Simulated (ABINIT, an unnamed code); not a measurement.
# AlOCl (Pmmn): one start, several treatments of the self-energy

How much does the gap of AlOCl (Pmmn) depend on the approximation to the self-energy?

Main program and level: ABINIT 10.8.3; PBEsol and many-body steps on it, plane waves.

## 1. The starting structure

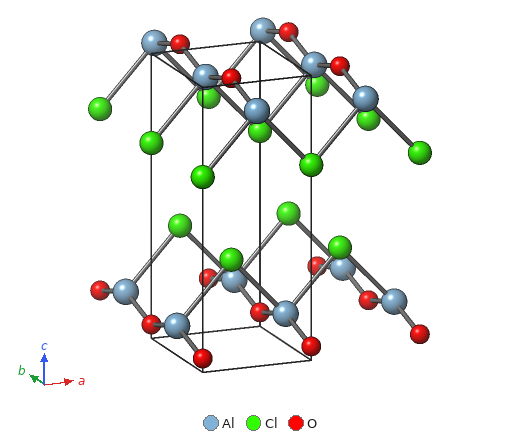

Start, viewed slightly off an axis; aluminium light blue, chlorine green, oxygen red. 2×2×1 cells are drawn. Some periodic images of atoms are drawn too.

Coordinates:

```cif
data_structure
_symmetry_space_group_name_H-M 'Pmmn:1'
_symmetry_Int_Tables_number 59
_cell_length_a 3.1414
_cell_length_b 3.6190
_cell_length_c 7.9260
_cell_angle_alpha 90.000
_cell_angle_beta 90.000
_cell_angle_gamma 90.000
_cell_volume 90.11
loop_
_atom_site_label
_atom_site_type_symbol
_atom_site_symmetry_multiplicity
_atom_site_Wyckoff_symbol
_atom_site_fract_x
_atom_site_fract_y
_atom_site_fract_z
_atom_site_occupancy
Al1 Al 2 b 0.50000 0.00000 0.89637 1
Cl1 Cl 2 a 0.00000 0.00000 0.68555 1
O1 O 2 a 0.50000 0.50000 0.95139 1
```

The cell and positions are those that the Materials Project relaxed with its own functionals (PBE, PBE+U or r2SCAN), kept fixed.

## 2. Empty states on the mesh, 4×4×2 mesh, 312 bands

This step: ABINIT 10.8.3; DFT, PBEsol, plane waves, norm-conserving pseudopotentials.

The sums over transitions need many empty states on a uniform mesh; this step solves for them.

File run.abi:

```
acell 3*1.0 Angstrom
rprim 
  3.141440150000 0.000000000000 0.000000000000
  0.000000000000 3.619023340000 0.000000000000
  0.000000000000 0.000000000000 7.925986600000
ntypat 3
znucl 13 17 8
natom 6
typat 1 1 2 2 3 3
xred 
  0.500000000000 0.000000000000 0.896373420000
  0.000000000000 0.500000000000 0.103626580000
  0.000000000000 0.000000000000 0.685550880000
  0.500000000000 0.500000000000 0.314449120000
  0.500000000000 0.500000000000 0.951388750000
  0.000000000000 0.000000000000 0.048611250000
pp_dirpath "pseudos"
pseudos "Al.upf, Cl.upf, O.upf"
ecut 36
ngkpt 4 4 2
nshiftk 1
shiftk 0 0 0
kptopt 1
chksymbreak 0
iscf -2
irdden 1
istwfk *1
nband 312
nbdbuf 28
tolwfr 1e-09
nstep 60
prtvol 0
indata_prefix "in"
outdata_prefix "out"
tmpdata_prefix "tmp"
```

Launch:

```sh
OMP_NUM_THREADS=1 mpirun -n 4 abinit run.abi > log
```

Numbers of over 12 decimals in the logs are rounded to 6 here.

The log of the run:

```text
.Version 10.8.3 of ABINIT. v10.8.2 released Aug 2026.

 Symmetries : space group Pm m n (# 59); Bravais oP (primitive ortho.)
[... echo of the input left out ...]
== DATASET  1 ==================================================================
-   mpi_nproc: 4, omp_nthreads: 1 (-1 if OMP is not activated)

--- !DatasetInfo
iteration_state: {dtset: 1, }
dimensions: {natom: 6, nkpt: 18, mband: 312, nsppol: 1, nspinor: 1, nspden: 1, mpw: 6344, }
cutoff_energies: {ecut:  36.0, pawecutdg:  -1.0, }
[...]
4.32675    4.32789    4.37668    4.38442    4.38453    4.41265    4.41634    4.42069
   4.42321    4.42596    4.43381    4.43505    4.43583    4.44235    4.46254    4.47510
 prteigrs : prtvol=0 or 1, do not print more k-points.

== END DATASET(S) ==============================================================
================================================================================

 -outvars: echo values of variables after computation  --------
            nband         312
             nkpt          18
          spgroup          59
 [... the other variables as echoed above ...]

 Calculation completed.
```

Elapsed: 10 min, on 4 MPI ranks of Arm Neoverse V1, shared host; peak memory 0.93 GiB; 40 min of CPU time.

Numbers from this step:

- gap: 5.750 eV
- k of the valence top: 0.5, 0, 0
- k of the conduction bottom: 0, 0, 0
- least direct gap: 5.982 eV
- k points computed: 18
- lowest point of the top converged band, above the valence top: 111.5275 eV

On this mesh the gap is 5.750 eV.

The density comes from a self-consistent run that is not shown.

## 3. Screening, 4×4×2 mesh, 125 bands, screening to 141.5 eV

The RPA dielectric matrix is built and inverted for each q.

This step: RPA screening on PBEsol, plane waves, norm-conserving pseudopotentials.

run.abi, as its differences from that of step 2:

```diff
@@ -24,10 +24,11 @@
 chksymbreak 0
-iscf -2
-irdden 1
 istwfk *1
-nband 312
-nbdbuf 28
-tolwfr 1e-09
-nstep 60
-prtvol 0
+occopt 1
+irdwfk 1
+optdriver 3
+nband 125
+ecuteps 5.2
+inclvkb 2
+awtr 1
+symchi 1
 indata_prefix "in"
```

The log of the run:

```text
.Version 10.8.3 of ABINIT. v10.8.2 released Aug 2026.

 Symmetries : space group Pm m n (# 59); Bravais oP (primitive ortho.)
[... echo of the input left out ...]
== DATASET  1 ==================================================================
-   mpi_nproc: 4, omp_nthreads: 1 (-1 if OMP is not activated)

--- !DatasetInfo
iteration_state: {dtset: 1, }
dimensions: {natom: 6, nkpt: 18, mband: 125, nsppol: 1, nspinor: 1, nspden: 1, mpw: 6344, }
cutoff_energies: {ecut:  36.0, pawecutdg:  -1.0, }
electrons: {nelect:   3.20000000E+01, charge:   0.00000000E+00, occopt:   1.00000000E+00, tsmear:   1.00000000E-02, }

 SCREENING: Calculation of the susceptibility and dielectric matrices

 Based on a program developped by R.W. Godby, V. Olevano, G. Onida, and L. Reining.
 Incorporated in ABINIT by V. Olevano, G.-M. Rignanese, and M. Torrent.
.Using double precision arithmetic ; gwpc =  8

[... cell and pseudopotentials left out ...]
--------------------------------------------------------------------------------

 ==== K-mesh for the wavefunctions ====
 Number of points in the irreducible wedge :    18
[... list of points left out ...]
 Together with  8 symmetry operations and time-reversal symmetry
 yields    32 points in the full Brillouin Zone.

 ==== Q-mesh for the screening function ====
 Number of points in the irreducible wedge :    18
[... list of points left out ...]
 Together with  8 symmetry operations and time-reversal symmetry
 yields    32 points in the full Brillouin Zone.

 setmesh: FFT mesh size selected  =    30x   30x   60
          total number of points  =        54000

 vcoul_init : cutoff-mode = AUXILIARY_FUNCTION
 q-points for optical limit:   1
     1)      0.000010    0.000020    0.000030

- screening: taking advantage of time-reversal symmetry
- Maximum band index for partially occupied states nbvw = 16
- Remaining bands to be divided among processors   nbcw = 109
- Number of bands treated by each node ~27

 Number of electrons calculated from density =   32.0000; Expected =   32.0000
 average of density, n =  0.052624
 r_s =    1.6554
 omega_plasma =   22.1282 [eV]

 calculating chi0 at frequencies [eV] :
  1    0.000000E+00    0.000000E+00
  2    0.000000E+00    2.212817E+01

--------------------------------------------------------------------------------
  q-point number  1        q = ( 0.000000, 0.000000, 0.000000) [r.l.u.]
--------------------------------------------------------------------------------
[... chi0 elements left out ...]
 For q-point:  0.000010 0.000020 0.000030
  dielectric constant =   2.8504
  dielectric constant without local fields =   3.3261

  Average fulfillment of the sum rule on Im[epsilon] for q-point    1 :     68.00  [%]
[... wings left out ...]
  q-point number  2        q = ( 0.250000, 0.000000, 0.000000) [r.l.u.]
--------------------------------------------------------------------------------
[... chi0 elements left out ...]
  Average fulfillment of the sum rule on Im[epsilon] for q-point    2 :     72.28  [%]

 [... 16 further q-points ...]
```

The job ended after 4.1 min (4 MPI ranks; peak memory 3.3 GiB).

Numbers from this step:

```yaml
eps_infinity_with_local_fields_on_this_mesh_along_the_program_s_q_direction: 2.850
the_same_without_local_fields: 3.326
plasma_frequency: 22.13 eV
plane_waves_in_the_screening_matrix: 339
```

Local fields lower ε∞ by 14 %. On a Γ-centred mesh this coarse the value itself is usually too large, while a short band sum pulls it down.

## 4. G0W0, Godby-Needs plasmon pole

The self-energy is evaluated for the states that the input lists, and the levels follow from it, in one-shot runs by the linearised quasiparticle equation.

This step: G0W0 on PBEsol, plane waves, norm-conserving pseudopotentials.

run.abi, as its differences from that of step 3:

```diff
@@ -27,8 +27,17 @@
 irdwfk 1
-optdriver 3
+optdriver 4
 nband 125
+gwcalctyp 0
+ecutsigx 36
+symsigma 1
+nkptgw 2
+kptgw 
+  0.5000000000 0.0000000000 0.0000000000
+  0.0000000000 0.0000000000 0.0000000000
+bdgw 
+  15 18
+  15 18
 ecuteps 5.2
-inclvkb 2
-awtr 1
-symchi 1
+irdscr 1
+ppmodel 1
 indata_prefix "in"
```

The log of the run:

```text
.Version 10.8.3 of ABINIT. v10.8.2 released Aug 2026.

 Symmetries : space group Pm m n (# 59); Bravais oP (primitive ortho.)
[... echo of the input left out ...]
== DATASET  1 ==================================================================
-   mpi_nproc: 4, omp_nthreads: 1 (-1 if OMP is not activated)

--- !DatasetInfo
iteration_state: {dtset: 1, }
dimensions: {natom: 6, nkpt: 18, mband: 125, nsppol: 1, nspinor: 1, nspden: 1, mpw: 6344, }
cutoff_energies: {ecut:  36.0, pawecutdg:  -1.0, }
electrons: {nelect:   3.20000000E+01, charge:   0.00000000E+00, occopt:   1.00000000E+00, tsmear:   1.00000000E-02, }

 SIGMA: Calculation of the GW corrections

 Based on a program developped by R.W. Godby, V. Olevano, G. Onida, and L. Reining.
 Incorporated in ABINIT by V. Olevano, G.-M. Rignanese, and M. Torrent.
.Using double precision arithmetic ; gwpc =  8

[... cell and pseudopotentials left out ...]
--------------------------------------------------------------------------------

 ==== K-mesh for the wavefunctions ====
 Number of points in the irreducible wedge :    18
[... list of points left out ...]
 Together with  8 symmetry operations and time-reversal symmetry
 yields    32 points in the full Brillouin Zone.

 ==== Q-mesh for screening function ====
 Number of points in the irreducible wedge :    18
[... list of points left out ...]
 Together with  8 symmetry operations and time-reversal symmetry
 yields    32 points in the full Brillouin Zone.

 vcoul_init : cutoff-mode = AUXILIARY_FUNCTION
 q-points for optical limit:   1
     1)      0.000010    0.000020    0.000030
 setmesh: FFT mesh size selected  =    36x   40x   81
          total number of points  =       116640

 Number of electrons calculated from density =   32.0000; Expected =   32.0000
 average of density, n =  0.052624
 r_s =    1.6554
 omega_plasma =   22.1282 [eV]

 === KS Band Gaps ===
  >>>> For spin  1
   Minimum direct gap =   5.9824 [eV], located at k-point      :   0.0000  0.0000  0.0000
   Fundamental gap    =   5.7498 [eV], Top of valence bands at :   0.5000  0.0000  0.0000
                                       Bottom of conduction at :   0.0000  0.0000  0.0000
 SIGMA fundamental parameters:
 PLASMON POLE MODEL  1
 number of plane-waves for SigmaX                 6247
 number of plane-waves for SigmaC and W            339
 number of plane-waves for wavefunctions          6247
 number of bands                                   125
 number of independent spin polarizations            1
 number of spinorial components                      1
 number of k-points in IBZ                          18
 number of q-points in IBZ                          18
 number of symmetry operations                       8
 number of k-points in BZ                           32
 number of q-points in BZ                           32
 number of frequencies for dSigma/dE                 9
 frequency step for dSigma/dE [eV]                0.25
 number of omega for Sigma on real axis              0
 max omega for Sigma on real axis  [eV]           0.00
 zcut for avoiding poles [eV]                     0.10

 EPSILON^-1 parameters (SCR file):
 dimension of the eps^-1 matrix on file            339
 dimension of the eps^-1 matrix used               339
 number of plane-waves for wavefunctions          6247
 number of bands                                   125
 number of q-points in IBZ                          18
 number of frequencies                               2
 number of real frequencies                          1
 number of imag frequencies                          1

 matrix elements of self-energy operator (all in [eV])

 Perturbative Calculation

--- !SelfEnergy_ee
iteration_state: {dtset: 1, }
kpoint     : [   0.500,    0.000,    0.000, ]
spin       : 1
KS_gap     :    6.924
QP_gap     :   10.145
Delta_QP_KS:    3.221
data: !SigmaeeData |
     Band     E0 <VxcDFT>   SigX SigC(E0)      Z dSigC/dE  Sig(E)    E-E0       E
       15   2.194 -14.573 -19.074   2.430   0.816  -0.226 -16.263  -1.690   0.503
       16   2.194 -14.573 -19.074   2.430   0.816  -0.226 -16.263  -1.690   0.503
       17   9.117 -11.582  -6.579  -3.190   0.844  -0.185 -10.051   1.531  10.648
       18   9.117 -11.582  -6.579  -3.190   0.844  -0.185 -10.051   1.531  10.648

--- !SelfEnergy_ee
iteration_state: {dtset: 1, }
kpoint     : [   0.000,    0.000,    0.000, ]
spin       : 1
KS_gap     :    5.982
QP_gap     :    8.678
Delta_QP_KS:    2.695
data: !SigmaeeData |
     Band     E0 <VxcDFT>   SigX SigC(E0)      Z dSigC/dE  Sig(E)    E-E0       E
       15   1.896 -15.169 -19.810   2.679   0.815  -0.228 -16.768  -1.598   0.297
       16   1.961 -15.735 -20.080   2.525   0.817  -0.224 -17.222  -1.487   0.474
       17   7.944 -11.467  -6.713  -3.329   0.848  -0.179 -10.259   1.208   9.151
       18   9.101 -10.147  -4.895  -3.545   0.854  -0.172  -8.690   1.457  10.558

== END DATASET(S) ==============================================================
================================================================================

 -outvars: echo values of variables after computation  --------
           etotal      0.0000000000E+00
            nband         125
             nkpt          18
          spgroup          59
 [... the other variables as echoed above ...]

 Calculation completed.
```

The job ended after 32 s (4 MPI ranks; peak memory 2.9 GiB).

Numbers from this step:

```yaml
g0w0_gap_on_the_points_computed: 8.648 eV
starting_gap_on_the_mesh: 5.750 eV
k_of_the_valence_top: 0.5, 0, 0
k_of_the_conduction_bottom: 0, 0, 0
z_at_the_valence_top: 0.816
z_at_the_conduction_bottom: 0.848
least_direct_g0w0_gap_on_the_computed_points: 8.677 eV
```

The gap on the mesh goes from 5.75 eV to 8.65 eV, a correction of +2.90 eV.

## 5. G0W0, von der Linden-Horsch plasmon pole

run.abi, as its differences from that of step 4:

```diff
@@ -41,3 +41,3 @@
 irdscr 1
-ppmodel 1
+ppmodel 3
 indata_prefix "in"
```

The log of the run:

```text
.Version 10.8.3 of ABINIT. v10.8.2 released Aug 2026.

 Symmetries : space group Pm m n (# 59); Bravais oP (primitive ortho.)
[... echo of the input left out ...]
== DATASET  1 ==================================================================
-   mpi_nproc: 4, omp_nthreads: 1 (-1 if OMP is not activated)

--- !DatasetInfo
iteration_state: {dtset: 1, }
dimensions: {natom: 6, nkpt: 18, mband: 125, nsppol: 1, nspinor: 1, nspden: 1, mpw: 6344, }
cutoff_energies: {ecut:  36.0, pawecutdg:  -1.0, }
electrons: {nelect:   3.20000000E+01, charge:   0.00000000E+00, occopt:   1.00000000E+00, tsmear:   1.00000000E-02, }

 SIGMA: Calculation of the GW corrections

 Based on a program developped by R.W. Godby, V. Olevano, G. Onida, and L. Reining.
 Incorporated in ABINIT by V. Olevano, G.-M. Rignanese, and M. Torrent.
.Using double precision arithmetic ; gwpc =  8

[... cell and pseudopotentials left out ...]
--------------------------------------------------------------------------------

 ==== K-mesh for the wavefunctions ====
 Number of points in the irreducible wedge :    18
[... list of points left out ...]
 Together with  8 symmetry operations and time-reversal symmetry
 yields    32 points in the full Brillouin Zone.

 ==== Q-mesh for screening function ====
 Number of points in the irreducible wedge :    18
[... list of points left out ...]
 Together with  8 symmetry operations and time-reversal symmetry
 yields    32 points in the full Brillouin Zone.

 vcoul_init : cutoff-mode = AUXILIARY_FUNCTION
 q-points for optical limit:   1
     1)      0.000010    0.000020    0.000030
 setmesh: FFT mesh size selected  =    36x   40x   81
          total number of points  =       116640

 Number of electrons calculated from density =   32.0000; Expected =   32.0000
[...]
number of omega for Sigma on real axis              0
 max omega for Sigma on real axis  [eV]           0.00
 zcut for avoiding poles [eV]                     0.10

 EPSILON^-1 parameters (SCR file):
 dimension of the eps^-1 matrix on file            339
 dimension of the eps^-1 matrix used               339
 number of plane-waves for wavefunctions          6247
 number of bands                                   125
 number of q-points in IBZ                          18
 number of frequencies                               2
 number of real frequencies                          1
 number of imag frequencies                          1

 matrix elements of self-energy operator (all in [eV])

 Perturbative Calculation

--- !SelfEnergy_ee
iteration_state: {dtset: 1, }
kpoint     : [   0.500,    0.000,    0.000, ]
spin       : 1
KS_gap     :    6.924
QP_gap     :   10.380
Delta_QP_KS:    3.456
data: !SigmaeeData |
     Band     E0 <VxcDFT>   SigX SigC(E0)      Z dSigC/dE  Sig(E)    E-E0       E
       15   2.194 -14.573 -19.074   2.124   0.867  -0.153 -16.634  -2.061   0.132
       16   2.194 -14.573 -19.074   2.124   0.867  -0.153 -16.634  -2.061   0.132
       17   9.117 -11.582  -6.579  -3.438   0.891  -0.122 -10.187   1.395  10.512
[...]
--- !SelfEnergy_ee
iteration_state: {dtset: 1, }
kpoint     : [   0.000,    0.000,    0.000, ]
spin       : 1
KS_gap     :    5.982
QP_gap     :    8.834
Delta_QP_KS:    2.851
data: !SigmaeeData |
     Band     E0 <VxcDFT>   SigX SigC(E0)      Z dSigC/dE  Sig(E)    E-E0       E
[...]
17   7.944 -11.467  -6.713  -3.578   0.892  -0.121 -10.418   1.048   8.992
       18   9.101 -10.147  -4.895  -3.864   0.898  -0.114  -8.901   1.246  10.347

== END DATASET(S) ==============================================================
================================================================================

 -outvars: echo values of variables after computation  --------
           etotal      0.0000000000E+00
            nband         125
             nkpt          18
          spgroup          59
 [... the other variables as echoed above ...]

 Calculation completed.
```

Elapsed: 19 s, on 4 MPI ranks; peak memory 2.7 GiB; 74 s of CPU time.

This step gave:

```yaml
g0w0_gap_on_the_points_computed: 8.834 eV
starting_gap_on_the_mesh: 5.750 eV
k_of_the_valence_top: 0, 0, 0
k_of_the_conduction_bottom: 0, 0, 0
z_at_the_valence_top: 0.866
z_at_the_conduction_bottom: 0.892
least_direct_g0w0_gap_on_the_computed_points: 8.834 eV
```

Against G0W0 in ABINIT (4×4×2 mesh, 125 bands, screening to 141.5 eV, Godby-Needs plasmon pole), the gap moves by +0.186 eV.

## 6. G0W0, Hybertsen-Louie plasmon pole

run.abi, as its differences from that of step 5:

```diff
@@ -41,3 +41,3 @@
 irdscr 1
-ppmodel 3
+ppmodel 2
 indata_prefix "in"
```

The log of the run:

```text
.Version 10.8.3 of ABINIT. v10.8.2 released Aug 2026.

 Symmetries : space group Pm m n (# 59); Bravais oP (primitive ortho.)
[... echo of the input left out ...]
== DATASET  1 ==================================================================
-   mpi_nproc: 4, omp_nthreads: 1 (-1 if OMP is not activated)

--- !DatasetInfo
iteration_state: {dtset: 1, }
dimensions: {natom: 6, nkpt: 18, mband: 125, nsppol: 1, nspinor: 1, nspden: 1, mpw: 6344, }
cutoff_energies: {ecut:  36.0, pawecutdg:  -1.0, }
[...]
Band     E0 <VxcDFT>   SigX SigC(E0)      Z dSigC/dE  Sig(E)    E-E0       E
[...]
17   7.944 -11.467  -6.713  -3.584   0.875  -0.143 -10.443   1.023   8.967
       18   9.101 -10.147  -4.895  -3.721   0.878  -0.139  -8.803   1.344  10.445

== END DATASET(S) ==============================================================
================================================================================

 -outvars: echo values of variables after computation  --------
           etotal      0.0000000000E+00
            nband         125
             nkpt          18
          spgroup          59
 [... the other variables as echoed above ...]

 Calculation completed.
```

Elapsed: 32 s, on 4 MPI ranks; peak memory 2.8 GiB; 2.1 min of CPU time.

Numbers from this step:

```yaml
g0w0_gap_on_the_points_computed: 8.708 eV
starting_gap_on_the_mesh: 5.750 eV
k_of_the_valence_top: 0.5, 0, 0
k_of_the_conduction_bottom: 0, 0, 0
least_direct_g0w0_gap_on_the_computed_points: 8.711 eV
```

Against G0W0 in ABINIT (4×4×2 mesh, 125 bands, screening to 141.5 eV, Godby-Needs plasmon pole), the gap moves by +0.060 eV.

[end of part 1 of 2]

[Paths, hosts, dates, memory and timing lines, banners, echoed tables and standing remarks are left out of the program output.]

[Logs are printed without paths, hosts, clocks, repeated set-up lines and the standing remarks that a program may print on its own settings, such as how far it seeks lower states.]

[Runs of the session that timed out or met a known fault of the program may be left out.]

[Hosts, paths, dates, database ids (printed as entryN), source tags and the programs' standing remarks are cut or masked in the printed files.]

[G0W0 gaps are taken among the corrected bands and points alone; a level outside them can change the order at an edge.]

[Where the unnamed code stands beside ABINIT at settings called matched, ABINIT's density can come from a denser mesh and the files from another edition; pairs whose starting gaps differed by over 0.03 eV were left out, so agreement reads better than it is.]
